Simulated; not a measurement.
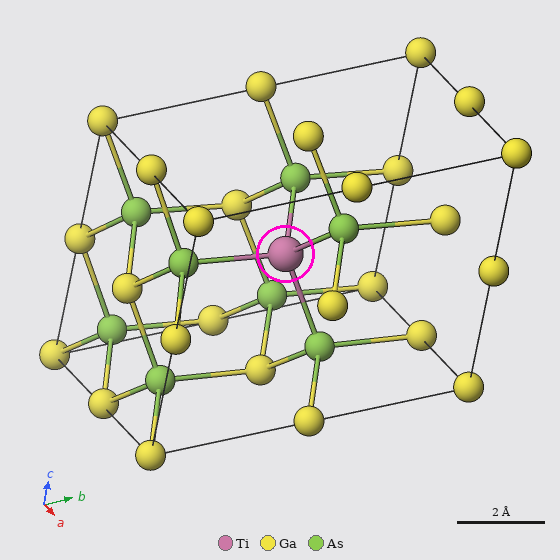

Shown here is a ball-and-stick view of the crystal, taken slightly off an axis. One supercell is framed, with atoms on its boundary repeated. The host is GaAs, in a cell of 16 sites, and the cell carries a charge of +1. A ring marks the defect's site.

> Name the defect and give its surroundings.

Titanium on a gallium site (a substitutional impurity). It is bonded to four As in a tetrahedral arrangement at about 2.4 Å.

Theory: DFT LDA, scalar-relativistic, plane waves, PAW. Numerical settings: 420 eV cutoff, a 3×3×3 mesh of k-points, Gaussian smearing of 0.02 eV, collinear spins.

> Does the defect carry a magnetic moment?

No net moment in this solution.

The atoms were relaxed in the host's cell with the program, DFT LDA, scalar-relativistic, plane waves, PAW.

Timing: the LDA relaxation behind this (16 atoms in its input) needed 2.5 min on 4 threads of Intel Xeon at 2.7 GHz, with a peak memory of 1.9 GiB. The machine was shared, and the program was a development build.
